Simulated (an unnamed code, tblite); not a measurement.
# The cluster Mn2O2−: rung by rung

Aim: run the doublet of the cluster Mn2O2− at one geometry on many levels, and compare frontier levels, spin and run time.

Method: as each input shows; program: unnamed code, Gaussian basis.

Levels to be run: GFN2-xTB, PBE-D4/def2-TZVPD, r2SCAN-D4/def2-TZVPD, LDA/def2-TZVPD, ωB97M-V/def2-TZVPD, HSE06-D4/def2-TZVPD, BLYP-D4/def2-TZVPD, B3LYP-D4/def2-TZVPD, PBE-D4/def2-SVPD, PBE0-D4/def2-SVPD, HF/STO-3G, HF/6-31G, B3LYP-D4/6-31G, MP2/def2-TZVPD, RPA/def2-TZVPD.

1 further run of the same task is left out (for a known fault of the program). Runs told in other sessions of the task aren't counted.

## 1. The structure

The doublet was relaxed beforehand with PBE0-D4/def2-SVPD. At that level it is the lowest of the isomers that a small search found.

4 atoms, charge -1, spin multiplicity 2.

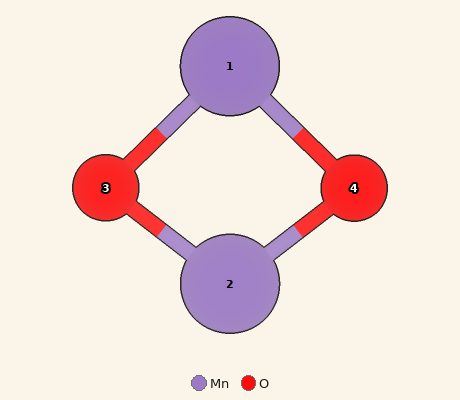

The structure; manganese light purple, oxygen red; atoms are numbered from 1 in the order of the file.

No spin-orbit coupling is included. The ion is computed in the gas phase, without counter-ions or solvent.

PBE0-D4/def2-TZVPD was run before; its log isn't repeated, and its numbers join the tables.

## 2. GFN2-xTB

Tight binding, by tblite at 300 K electronic temperature and without a spin-polarisation term:

```python
tblite.interface.Calculator('GFN2-xTB', numbers, positions, charge=-1, uhf=1).singlepoint()
```

Energy -376.8053 eV.

## 3. PBE-D4/def2-TZVPD

start.molden holds the orbitals of an earlier run on this state, given as this run's starting guess.

File in.yaml:

```yaml
crystal:
  periodic: [false, false, false]
  atoms:
    - {symbol: Mn, position_ang: [-0.740074, 0.169445, -1.101906]}
    - {symbol: Mn, position_ang: [0.657005, -0.150395, 0.978167]}
    - {symbol: O, position_ang: [-0.084282, 1.390963, 0.361693]}
    - {symbol: O, position_ang: [0.167351, -1.410012, -0.237954]}
basis:
  gaussian: {orbitals: def2-TZVPD, initial_orbitals: start.molden}
total_charge: -1
magnetization: {spin_polarized: true, initial_magnetization: 1}
hamiltonian: {xc: pbe, dispersion: d4}
scf: {omitted_lower_state_checks: [starts]}
output: {forces: true, orbitals: {seedname: orbitals}}
```

Launch:

```bash
$ dft run in.yaml --threads 4 --pin off --events-out ev --progress --plain --max-ram 3916MiB
```

The log of the run:

```text
Functional definition: PBE
  name "PBE"
  cite "Perdew, Burke & Ernzerhof, Phys. Rev. Lett. 77, 3865 (1996) doi:10.1103/PhysRevLett.77.3865"
  parent pbe
  parameter kappa = 0.804
  parameter beta = 0.06672455060314922
  exchange = pbe_x(kappa = kappa, mu = beta*pi^2/3)
  correlation = pbe_c(beta = beta)
these checks for a lower state are left out or cut short: starts
1276 factors; their error is unknown
mean field evaluation 1: about -66722.4622 eV, gradient 8.5e0 eV
mean field evaluation 2: about -66722.9840 eV, gradient 1.1e0 eV
mean field evaluation 4: about -66722.9860 eV, gradient 9.5e-2 eV
mean field evaluation 8: about -66722.9862 eV, gradient 1.5e-5 eV
mean field -66722.98616998 eV, -2452.0245152824 hartree, gradient 1.5e-5 eV, S^2 5.416867; 0 other end points of the search recorded, 0 dependent functions left out
the calculation of the forces begins
reference -66722.98620911 eV, -2452.0245167203 hartree; 34, 33 occupied and 142, 143 virtual orbitals, 1276 factors
Total energy: -66723.11009845 eV, -2452.0290695698 hartree
Atom 0 at    -0.740074     0.169445    -1.101906 Å, force     0.315418    -0.072364     0.469681 eV/Å
Atom 1 at     0.657005    -0.150395     0.978167 Å, force    -0.402864     0.092000    -0.599736 eV/Å
Atom 2 at    -0.084282     1.390963     0.361693 Å, force     0.071957    -0.324171    -0.002281 eV/Å
Atom 3 at     0.167351    -1.410012    -0.237954 Å, force     0.015489     0.304534     0.132336 eV/Å
Dipole moment:     0.403671    -0.092366     0.601015 e Å
Checks for a lower state left out: starts
```

It took 3.8 s on 4 threads of Arm Neoverse V2, shared host.

Report: HOMO 0.81 eV, LUMO 1.22 eV (over both spins); ⟨S²⟩ 5.417 (pure: 0.75). Doubts: spin contamination, highest occupied level lies above zero.

## 4. r2SCAN-D4/def2-TZVPD

in.yaml: that of step 3 with these lines changed.

```diff
@@ -11,4 +11,4 @@
 magnetization: {spin_polarized: true, initial_magnetization: 1}
-hamiltonian: {xc: pbe, dispersion: d4}
+hamiltonian: {xc: r2scan, dispersion: d4}
 scf: {omitted_lower_state_checks: [starts]}
-output: {forces: true, orbitals: {seedname: orbitals}}
+output: {orbitals: {seedname: orbitals}}
```

The command is unchanged.

The log of the run:

```text
Functional definition: r2SCAN
  name "r2SCAN"
  cite "Furness, Kaplan, Ning, Perdew & Sun, J. Phys. Chem. Lett. 11, 8208 (2020) doi:10.1021/acs.jpclett.0c02405"
  cite "Furness, Kaplan, Ning, Perdew & Sun, J. Phys. Chem. Lett. 11, 9248 (2020) doi:10.1021/acs.jpclett.0c03077"
  parent r2scan
  parameter k0 = 0.174
  parameter k1 = 0.065
  parameter a1 = 4.9479
  exchange = r2scan_x(k0 = k0, k1 = k1, a1 = a1)
  correlation = r2scan_c
these checks for a lower state are left out or cut short: starts
1276 factors; their error is unknown
mean field evaluation 1: about -66736.8308 eV, gradient 4.9e0 eV
mean field evaluation 2: about -66736.9929 eV, gradient 3.1e-1 eV
mean field evaluation 4: about -66736.9748 eV, gradient 9.7e-2 eV
mean field evaluation 8: about -66736.9748 eV, gradient 2.1e-5 eV
mean field -66736.97477084 eV, -2452.5385868822 hartree, gradient 1.1e-5 eV, S^2 5.625221; 0 other end points of the search recorded, 0 dependent functions left out
reference -66736.97480043 eV, -2452.5385879694 hartree; 34, 33 occupied and 142, 143 virtual orbitals, 1276 factors
Total energy: -66736.99916965 eV, -2452.5394835220 hartree
Checks for a lower state left out: starts
```

Run time: 9 s. Hardware: 4 threads of Arm Neoverse V2, shared host.

Report: HOMO 0.60 eV, LUMO 1.26 eV (over both spins); ⟨S²⟩ 5.625 (pure: 0.75). Doubts: spin contamination, highest occupied level lies above zero.

## 5. LDA/def2-TZVPD

in.yaml: that of step 4 with these lines changed.

```diff
@@ -11,3 +11,3 @@
 magnetization: {spin_polarized: true, initial_magnetization: 1}
-hamiltonian: {xc: r2scan, dispersion: d4}
+hamiltonian: {xc: lda}
 scf: {omitted_lower_state_checks: [starts]}
```

Same command.

The log of the run:

```text
Functional definition: SPW92
  name "SPW92"
  cite "Dirac, Proc. Camb. Phil. Soc. 26, 376 (1930) doi:10.1017/S0305004100016108"
  cite "Slater, Phys. Rev. 81, 385 (1951) doi:10.1103/PhysRev.81.385"
  cite "Perdew & Wang, Phys. Rev. B 45, 13244 (1992) doi:10.1103/PhysRevB.45.13244"
  exchange = slater_x
  correlation = pw_c
these checks for a lower state are left out or cut short: starts
1276 factors; their error is unknown
mean field evaluation 1: about -66582.2991 eV, gradient 2.8e1 eV
mean field evaluation 2: about -66583.0658 eV, gradient 1.6e0 eV
mean field evaluation 4: about -66583.1918 eV, gradient 2.0e-2 eV
mean field evaluation 8: about -66583.1690 eV, gradient 1.7e-5 eV
mean field -66583.16900082 eV, -2446.8863290874 hartree, gradient 2.2e-5 eV, S^2 5.319193; 0 other end points of the search recorded, 0 dependent functions left out
reference -66583.16903404 eV, -2446.8863303081 hartree; 34, 33 occupied and 142, 143 virtual orbitals, 1276 factors
Total energy: -66583.16903404 eV, -2446.8863303081 hartree
Checks for a lower state left out: starts
```

Run time: 1.9 s. Hardware: 4 threads of Arm Neoverse V2, shared host.

Report: HOMO 0.67 eV, LUMO 1.08 eV (over both spins); ⟨S²⟩ 5.319 (pure: 0.75). Doubts: spin contamination, highest occupied level lies above zero.

## 6. ωB97M-V/def2-TZVPD

in.yaml: that of step 5 with these lines changed.

```diff
@@ -11,3 +11,3 @@
 magnetization: {spin_polarized: true, initial_magnetization: 1}
-hamiltonian: {xc: lda}
+hamiltonian: {xc: {name: wB97M-V}}
 scf: {omitted_lower_state_checks: [starts]}
```

Same command.

The log of the run:

```text
Functional definition: wB97M-V
  name "wB97M-V"
  cite "Mardirossian & Head-Gordon, J. Chem. Phys. 144, 214110 (2016) doi:10.1063/1.4952647"
  cite "Becke, J. Chem. Phys. 107, 8554 (1997) doi:10.1063/1.475007"
  cite "Vydrov & Van Voorhis, J. Chem. Phys. 133, 244103 (2010) doi:10.1063/1.3521275"
  # Of w^i u^j: cxij and so on, Table III.
  parameter omega = 0.3/bohr
  parameter cx = 0.15
  parameter cx01 = 1.007
  parameter cx10 = 0.259
  parameter css00 = 0.443
  parameter css04 = -1.437
  parameter css10 = -4.535
  parameter css20 = -3.390
  parameter css43 = 4.278
  parameter cos00 = 1.000
  parameter cos10 = 1.358
  parameter cos20 = 2.924
  parameter cos21 = -8.812
  parameter cos60 = -1.390
  parameter cos61 = 9.142
  parameter b = 6.0
  parameter c = 0.01
  gx(w, u) = 1 - cx + cx01*u + cx10*w
  gss(w, u) = css00 + css04*u^4 + css10*w + css20*w^2 + css43*w^4*u^3
  gos(w, u) = cos00 + cos10*w + (cos20 + cos21*u)*w^2 + (cos60 + cos61*u)*w^6
  exchange = spin_sum(e_x_unif_sr(omega)*gx(b97_w, b97_u_x)) + cx*exact_x_sr(omega) + exact_x_lr(omega)
  correlation = spin_sum(e_c_pw_mod_same_spin*gss(b97_w, b97_u_same))
      + integral(e_c_pw_mod_opposite_spin*gos(b97_w_opposite, b97_u_opposite)) + vv10(b, c)
these checks for a lower state are left out or cut short: starts
1300 factors; their error is unknown
268 factors; integrals over basis functions are off by at most 3.0e-5 eV
mean field evaluation 1: about -66733.8176 eV, gradient 7.4e0 eV
mean field evaluation 2: about -66733.9108 eV, gradient 2.2e-1 eV
mean field evaluation 4: about -66734.1339 eV, gradient 1.1e-2 eV
mean field -66734.13386249 eV, -2452.4341854258 hartree, gradient 3.1e-5 eV, S^2 5.681389; 0 other end points of the search recorded, 0 dependent functions left out
reference -66734.13390334 eV, -2452.4341869272 hartree; 34, 33 occupied and 142, 143 virtual orbitals, 1300 factors
Total energy: -66734.13390334 eV, -2452.4341869272 hartree
Checks for a lower state left out: starts
```

It took 21 s on 4 threads of Arm Neoverse V2, shared host; peak memory 0.96 GiB.

From the report: HOMO -1.44 eV, LUMO 2.74 eV (over both spins); ⟨S²⟩ 5.681 (pure: 0.75). Doubts: spin contamination.

## 7. HSE06-D4/def2-TZVPD

in.yaml: that of step 6 with these lines changed.

```diff
@@ -11,3 +11,3 @@
 magnetization: {spin_polarized: true, initial_magnetization: 1}
-hamiltonian: {xc: {name: wB97M-V}}
+hamiltonian: {xc: hse06, dispersion: d4}
 scf: {omitted_lower_state_checks: [starts]}
```

Same command.

The log of the run (excerpt; [...] marks lines left out):

```text
Functional definition: HSE06
  name "HSE06"
  cite "Heyd, Scuseria & Ernzerhof, J. Chem. Phys. 118, 8207 (2003) doi:10.1063/1.1564060"
  cite "Krukau, Vydrov, Izmaylov & Scuseria, J. Chem. Phys. 125, 224106 (2006) doi:10.1063/1.2404663"
  cite "Heyd & Scuseria, J. Chem. Phys. 120, 7274 (2004) doi:10.1063/1.1668634"
  cite "Ernzerhof & Perdew, J. Chem. Phys. 109, 3313 (1998) doi:10.1063/1.476928"
  cite "Perdew, Burke & Ernzerhof, Phys. Rev. Lett. 77, 3865 (1996) doi:10.1103/PhysRevLett.77.3865"
  parent pbe
[...]
  # The whole range is PBE's own exchange, as in plane waves. The composition of these papers is wPBEh.
[...]
1452 factors; their error is unknown
76 factors; integrals over basis functions are off by at most 2.3e-5 eV
[...]
mean field -66722.66809303 eV, -2452.0128261700 hartree, gradient 1.6e-5 eV, S^2 5.687281; 0 other end points of the search recorded, 0 dependent functions left out
reference -66722.66813339 eV, -2452.0128276532 hartree; 34, 33 occupied and 142, 143 virtual orbitals, 1452 factors
Total energy: -66722.76600927 eV, -2452.0164245256 hartree
Checks for a lower state left out: starts
```

Run time: 6 s. Hardware: 4 threads of Arm Neoverse V2, shared host; peak memory 0.69 GiB.

From the report: HOMO 0.53 eV, LUMO 1.52 eV (over both spins); ⟨S²⟩ 5.687 (pure: 0.75). Doubts: spin contamination, highest occupied level lies above zero.

## 8. BLYP-D4/def2-TZVPD

in.yaml: that of step 7 with these lines changed.

```diff
@@ -11,3 +11,3 @@
 magnetization: {spin_polarized: true, initial_magnetization: 1}
-hamiltonian: {xc: hse06, dispersion: d4}
+hamiltonian: {xc: {name: BLYP}, dispersion: d4}
 scf: {omitted_lower_state_checks: [starts]}
```

Launched as before.

The log of the run (excerpt; [...] marks lines left out):

```text
Functional definition: BLYP
  name "BLYP"
  cite "Becke, Phys. Rev. A 38, 3098 (1988) doi:10.1103/PhysRevA.38.3098"
  cite "Lee, Yang & Parr, Phys. Rev. B 37, 785 (1988) doi:10.1103/PhysRevB.37.785"
[...]
1276 factors; their error is unknown
[...]
mean field -66742.07862982 eV, -2452.7261502401 hartree, gradient 1.1e-5 eV, S^2 5.313692; 0 other end points of the search recorded, 0 dependent functions left out
reference -66742.07888274 eV, -2452.7261595347 hartree; 34, 33 occupied and 142, 143 virtual orbitals, 1276 factors
Total energy: -66742.35028911 eV, -2452.7361335351 hartree
Checks for a lower state left out: starts
```

It took 4.8 s on 4 threads of Arm Neoverse V2, shared host.

From the report: HOMO 0.99 eV, LUMO 1.34 eV (over both spins); ⟨S²⟩ 5.314 (pure: 0.75). Doubts: spin contamination, highest occupied level lies above zero.

## 9. B3LYP-D4/def2-TZVPD

in.yaml: that of step 8 with these lines changed.

```diff
@@ -11,3 +11,3 @@
 magnetization: {spin_polarized: true, initial_magnetization: 1}
-hamiltonian: {xc: {name: BLYP}, dispersion: d4}
+hamiltonian: {xc: {name: B3LYP}, dispersion: d4}
 scf: {omitted_lower_state_checks: [starts]}
```

The command is unchanged.

The log of the run (excerpt; [...] marks lines left out):

```text
Functional definition: B3LYP
  name "B3LYP"
  cite "Stephens, Devlin, Chabalowski & Frisch, J. Phys. Chem. 98, 11623 (1994) doi:10.1021/j100096a001"
  cite "Becke, Phys. Rev. A 38, 3098 (1988) doi:10.1103/PhysRevA.38.3098"
  cite "Lee, Yang & Parr, Phys. Rev. B 37, 785 (1988) doi:10.1103/PhysRevB.37.785"
  cite "Vosko, Wilk & Nusair, Can. J. Phys. 58, 1200 (1980) doi:10.1139/p80-159"
[...]
1406 factors; their error is unknown
[...]
mean field -66740.65442028 eV, -2452.6738115051 hartree, gradient 2.4e-5 eV, S^2 5.631287; 0 other end points of the search recorded, 0 dependent functions left out
reference -66740.65461360 eV, -2452.6738186092 hartree; 34, 33 occupied and 142, 143 virtual orbitals, 1406 factors
Total energy: -66740.86105832 eV, -2452.6814053129 hartree
Checks for a lower state left out: starts
```

It took 6.5 s on 4 threads of Arm Neoverse V2, shared host; peak memory 0.64 GiB.

Report: HOMO 0.32 eV, LUMO 1.74 eV (over both spins); ⟨S²⟩ 5.631 (pure: 0.75). Doubts: spin contamination, highest occupied level lies above zero.

(Continued in part 2 of 2.)
